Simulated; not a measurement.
# The vacancy V_B in BP (F-43m) at charge 0, part 2 of 2

Aim: the structure, spin and electronic states of V_B in BP (F-43m) with charge 0. The model is a cell of 54 host atoms with 1 B taken out.

Plane-wave PAW DFT, r2SCAN; relaxation and single points of a defect supercell.

So far: Starting point; Relaxing the atoms, r2SCAN.

## Step 3: Levels and charges at this geometry

Level of this step: plane-wave PAW DFT, r2SCAN; single point of a neutral defect supercell on the structure relaxed with r2SCAN; PAW set soft_1.

This run also reports how far each state near the gap is spread, and the spin density at the nuclei.

The input, q0_M3.point/input.yaml:

```yaml
crystal:
  checkpoint: "../q0_M3.relax.run"
  host: checkpoint
basis:
  ecutwfc: 500
  xc_grid: 2
hamiltonian:
  xc: r2scan
  pseudopotentials: { kind: paw, paw: { folder: soft_1 } }
kpoints:
  mp_grid: { grid: [2, 2, 2], shift: [0.5, 0.5, 0.5] }
magnetization:
  spin_polarized: true
  initial_magnetization: 3
  spin_locking: { lock_magnetization: hard }
scf:
  occupations: { method: fixed }
  max_iter: 80
output:
  forces: true
  eigenvalues: true
  charged_corrections:
    epsilon: 9.31
    static_epsilon: 9.42
    defect_position: [0.666667, 0.333333, 0.666667]
  eigenstates: { localisation: true }
  populations: true
  efg: {}
checkpoint:
  read: "../q0_M3.relax.run"
  write: "../q0_M3.point.run"
  compress: false
  write_wavefunctions: false
  write_every: 100000
```

Run with:

```console
> dft run input.yaml --threads 8 --pin off --max-ram 15073MiB --backend cpu --events-out ev --progress --plain --runs-dir out
```

Numbers of over 12 decimals in the logs are rounded to 6 here.

Output:

```text
[...]
crystal.checkpoint: the structure is that of <dir>, a `relax` run, at its step 5: its result, under r2scan at a charge of 0 e; 53 atoms read, 0 with a starting moment; crystal.structure_sha256 for this input is
[...]
Crystal: 53 atoms, lattice volume = 602.196 Å³
Basis set: ecut = 500 eV, 15353 PW (Γ), exchange–correlation on 144×144×144 points (8 copies of the dense FFT grid, shifted against one another)
Bands: 161, of which v1, the nominal top of the filled ones, is band 107 counted from 1 (106 counted from 0)
Symmetry: 1 space group operations
[...]
k-points: 4 of 8 (time reversal used)
[...]
Stability of the state it starts from, as read at its close in the collinear treatment: not read, because the mixer in use, unlike msr1, does not test its closes by its own steps (another_mixer); its run was given moments
Starting moments: Σ|m| = 3 μB on 53 of 53 sites; this step starts from the density that it was given
[...]
SCF iter   1: F=—  HF=-24588.872373 eV  |F-HF|=—  |Δ(HF+E_count)|=         —  Δρ=8.14e-7 (↑7.86e-7 ↓8.14e-7)  dr2=1.20e-8  dr2_τ=4.43e-11  dr2_m=1.76e-11  M=3.000 μB ∫|m|=3.086 μB  β_m=1.20  ethr=1.78e-11  ⟨swp⟩=3.5  Hψ=3054  notcnv=0
[...]
SCF iter   2: F=-24588.872373 eV  HF=-24588.872373 eV  |F-HF|=4.44e-9  |Δ(HF+E_count)|=   3.48e-9  Δρ=6.18e-7 (↑6.07e-7 ↓6.18e-7)  dr2=6.92e-9  dr2_τ=2.49e-11  dr2_m=2.02e-12  M=3.000 μB ∫|m|=3.086 μB  ethr=5.62e-12  ⟨swp⟩=2.0  Hψ=2172  notcnv=0
SCF 1 converged in 2 iterations: F = -24588.872373 eV  dr2 = 6.92e-9
[...]
this state was not tested for a lower state beside it, because the mixer in use, unlike msr1, does not test its closes by its own steps (another_mixer; see scf.mixing.algorithm and scf.lower_state_search)
SCF converged after 2 iterations
Magnetization: 3.0000 μB (108.0000 up, 105.0000 down)
Absolute magnetization: 3.0877 μB (∫|ρ↑−ρ↓|, with the PAW one-centre terms)
[...]
Per-site moments (μB) at R_I (Å): [(0.00116098, 0.797638), (0.033124, 0.797653), (0.000958882, 0.797785), [... 50 left out ...]
Free energy (F): -24588.872373 eV
[...]
Internal energy: -24588.872373 eV  (E = F + TS)
E sigma→0 (E₀):  -24588.872373 eV
Fermi energy:    9.812970 (↑ 9.998863, ↓ 9.145006) eV
[...]
--- Forces (eV/Å), atoms counted from 1 ---
  atom   1  B      0.00180452     0.00012036    -0.01100278
  atom   2  P     -0.00335525     0.00216225     0.01403384
  [... 2 atoms left out ...]
  atom   5  B      0.00259972     0.00304338    -0.00844877
  [... 3 atoms left out ...]
  atom   9  B      0.00419476    -0.00153844    -0.01752605
  [... 1 atom left out ...]
  atom  11  B      0.00124181    -0.00360361    -0.01778179
  [... 10 atoms left out ...]
  atom  22  P      0.00545013     0.01064219     0.00555761
  [... 1 atom left out ...]
  atom  24  P     -0.00299243     0.00886618     0.01747347
  [... 3 atoms left out ...]
  atom  28  P     -0.00784526     0.00682541     0.00234311
  [... 8 atoms left out ...]
  atom  37  B      0.00465035    -0.00453946    -0.00754369
  [... 2 atoms left out ...]
  atom  40  P      0.00074683    -0.00275137     0.01273308
  [... 2 atoms left out ...]
  atom  43  B      0.00160666    -0.00261046    -0.01559622
  [... 8 atoms left out ...]
  atom  52  B      0.00457522    -0.00381807    -0.00838584
  [... 1 atom left out ...]
  max |Σ_I F_I| component: 1.31e-3 eV/Å
--- PAW observables at the nuclei: V_zz in 10²¹ V/m², potentials from the cell's mean, atoms counted from 1 ---
  [... 8 lines on atoms farther from the defect left out ...]
  atom   5  B  V_zz =    +0.145751   η = 0.5897   by run symmetry: allowed
            electrostatic potential = -326.534557 V   contact ρ = 485.117920 e/Å³   contact ρ_s (e/Å³): all electrons +0.056207, valence +0.072467
  [... 6 lines on atoms farther from the defect left out ...]
  atom   9  B  V_zz =    +0.145327   η = 0.6069   by run symmetry: allowed
[...]
atom  11  B  V_zz =    +0.208382   η = 0.1841   by run symmetry: allowed
[...]
atom  22  P  V_zz =    +1.953571   η = 0.0014   by run symmetry: allowed
[...]
atom  24  P  V_zz =    +2.045279   η = 0.1831   by run symmetry: allowed
[...]
atom  28  P  V_zz =    +2.051872   η = 0.1746   by run symmetry: allowed
[...]
atom  37  B  V_zz =    +0.147324   η = 0.5927   by run symmetry: allowed
[...]
atom  40  P  V_zz =    +2.039086   η = 0.1778   by run symmetry: allowed
[...]
atom  43  B  V_zz =    +0.211358   η = 0.1921   by run symmetry: allowed
[...]
atom  52  B  V_zz =    +0.209473   η = 0.1859   by run symmetry: allowed
[...]
--- Band table (eV; the first three rows and the last of 8) ---
[...]
[... further k-points left out ...]
--- Löwdin populations: 53 sites ---
  site symbol       q [e]    m [muB]
     0      B      3.6707     0.0011
     1      P      4.2483     0.0642
  [... 2 atoms left out ...]
     4      B      3.6637     0.0228
  [... 3 atoms left out ...]
     8      B      3.6636     0.0228
  [... 1 atom left out ...]
    10      B      3.6623     0.0267
  [... 10 atoms left out ...]
    21      P      4.4971     0.5156
  [... 1 atom left out ...]
    23      P      4.4867     0.5342
  [... 3 atoms left out ...]
    27      P      4.4865     0.5346
  [... 8 atoms left out ...]
    36      B      3.6638     0.0227
  [... 2 atoms left out ...]
    39      P      4.4874     0.5337
  [... 2 atoms left out ...]
    42      B      3.6623     0.0265
  [... 8 atoms left out ...]
    51      B      3.6624     0.0264
  [... 1 atom left out ...]
  spilling = 0.008610 (of n_electrons = 213.000000)
```

It took 24 s on 8 threads of Intel Xeon Platinum 8375C at 2.90GHz (Ice Lake), shared host; peak memory 4.4 GiB; 2.7 min of CPU time.

States next to the filling edge at the first k-point, on the run's own zero (eigenstates.tsv). The participation number counts the atoms that a state is spread over, of 53; bands count from 0.

```tsv
spin	band	energy (eV)	occupation	participation	largest share on	share
down	99	8.102	1.00	45.9	B5	0.03
down	100	8.366	1.00	45.0	P22	0.03
down	101	8.370	1.00	45.0	P22	0.03
down	102	8.484	1.00	45.2	P47	0.03
down	103	9.141	1.00	44.4	P40	0.03
down	104	9.145	1.00	44.4	P24	0.03
down	105	10.258	0.00	6.9	P22	0.35
down	106	10.888	0.00	9.2	P40	0.28
down	107	10.890	0.00	9.2	P24	0.25
down	108	11.614	0.00	50.1	P24	0.04
down	109	11.614	0.00	50.4	P28	0.04
up	102	8.370	1.00	40.0	P22	0.06
up	103	8.951	1.00	35.7	P40	0.08
up	104	8.954	1.00	35.6	P24	0.09
up	105	9.350	1.00	9.1	P22	0.30
up	106	9.996	1.00	13.3	P40	0.21
up	107	9.999	1.00	13.4	P24	0.21
up	108	11.534	0.00	52.0	P12	0.03
up	109	11.534	0.00	52.0	P44	0.03
up	110	11.543	0.00	51.6	P14	0.03
up	111	11.859	0.00	48.3	P6	0.03
up	112	11.859	0.00	48.3	P10	0.03
```

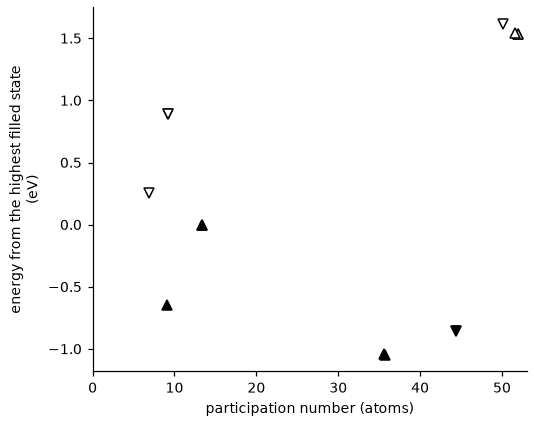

States next to the filling edge at the first k-point: energy against spread. Filled marks are occupied, open marks empty; triangles up and down are the spins.

Under r2SCAN at the first k-point of a 2×2×2 shifted mesh, the highest filled state is spin up, spread over 13 of 53 atoms, and the lowest empty one, 0.26 eV above it, is spin down, spread over 7 of 53 atoms.

Valence electrons by atom (Löwdin), nearest atoms first, with the excess over far atoms of the same element, which can also hold differences between inequivalent host sites (the log counts sites from 0):

```tsv
atom	distance from the centre (Å)	electrons	excess
P22	1.93	4.497	0.243
P40	1.93	4.487	0.234
P24	1.94	4.487	0.233
P28	1.94	4.487	0.233
B11	3.15	3.662	-0.010
B43	3.15	3.662	-0.010
B52	3.15	3.662	-0.010
B5	3.15	3.664	-0.008
```

The largest moments in the atoms' spheres: P28 0.19, P40 0.19, P24 0.19, P22 0.18, P34 0.03, P4 0.03 μB.

Isotropic hyperfine couplings from the contact spin densities (Fermi contact term with core polarisation, no dipolar part), the largest:

```tsv
atom	isotope	distance from the centre (Å)	contact spin density (e/Å³)	A (MHz)
P22	31P	1.93	3.36	300.5
P40	31P	1.93	3.26	291.3
P24	31P	1.94	3.25	290.3
P28	31P	1.94	3.24	290.2
P16	31P	4.87	0.638	57.1
P32	31P	4.87	0.638	57.1
P2	31P	4.87	0.637	57.0
P34	31P	4.87	0.633	56.7
P20	31P	4.87	0.633	56.6
P4	31P	4.87	0.632	56.6
```

From the caveats of place-levels on the r2SCAN run of this state at a 2×2×2 shifted mesh, each cut to its opening words:

- charge 0 (3 μB): its moments are held at its close (magnetization.spin_locking), by a field of 0.064 eV a Bohr magneton, and its energy and levels are of the state that this [...]
- charge 0 (3 μB): flagged: stability check not made

## Step 4: What came out

```yaml
charge: 0
total_moment: 3.00 μB, locked in the input
energy_over_the_lowest_state_of_this_charge_uncorrected: 0.37 eV
energy_gained_in_the_first_finished_relaxation_of_this_state_as_set_up: 1.54 eV, from the randomly displaced start
largest_displacement_from_the_ideal_sites: 0.01 Å
atoms_nearest_to_the_centre: P 1.93, P 1.93, P 1.94, P 1.94, B 3.15, B 3.15, B 3.15, B 3.15, B 3.15, B 3.15, B 3.15, B 3.15, B 3.15, B 3.15 Å
highest_filled_state_at_the_first_k_point: spin up, spread over 13 of 53 atoms
lowest_empty_state_at_the_first_k_point: 0.26 eV above it, spin down, spread over 7 of 53 atoms
largest_contact_hyperfine_coupling: 300 MHz (31P, P22)
```

What this shows: At charge 0 the cell relaxes by 1.54 eV from its start (a figure that depends in part on that start) in its first finished relaxation; after the last one (r2SCAN) atoms stand up to 0.01 Å from the ideal sites; at the first k-point the highest filled state is spread over 13 of 53 atoms and the lowest empty one lies 0.26 eV above it. place-levels (r2SCAN) holds charge 0 at 1 μB (lowest) and 3 μB (0.37 eV over the lowest), and puts (+1/0) at 0.21 eV and (0/−1) at 0.69 eV above the valence top, with a gap of 1.34 eV. Another run of this charge, with another spin or start, lies 0.37 eV lower under r2SCAN at a 2×2×2 shifted mesh, so this is not the ground state. The energy fell by 1.543 eV from the randomly displaced start; against the sites as typed, B41 ends farthest off, by 0.01 Å, once the mean shift is taken out. What this leaves open: r2SCAN makes the gap too small and tends to spread out bound carriers.

[Logs are printed without paths, hosts, clocks, repeated set-up lines and the standing remarks that a program may print on its own settings, such as how far it seeks lower states.]

[Hosts, paths, dates, database ids (printed as entryN), source tags and the programs' standing remarks are cut or masked in the printed files.]

[A defect's name tells the site on which it was built; relaxed atoms can leave that site.]

[For some hosts the program warned that the k-mesh of the response run may be too coarse for force constants and the static dielectric constant; such warnings are not shown here.]
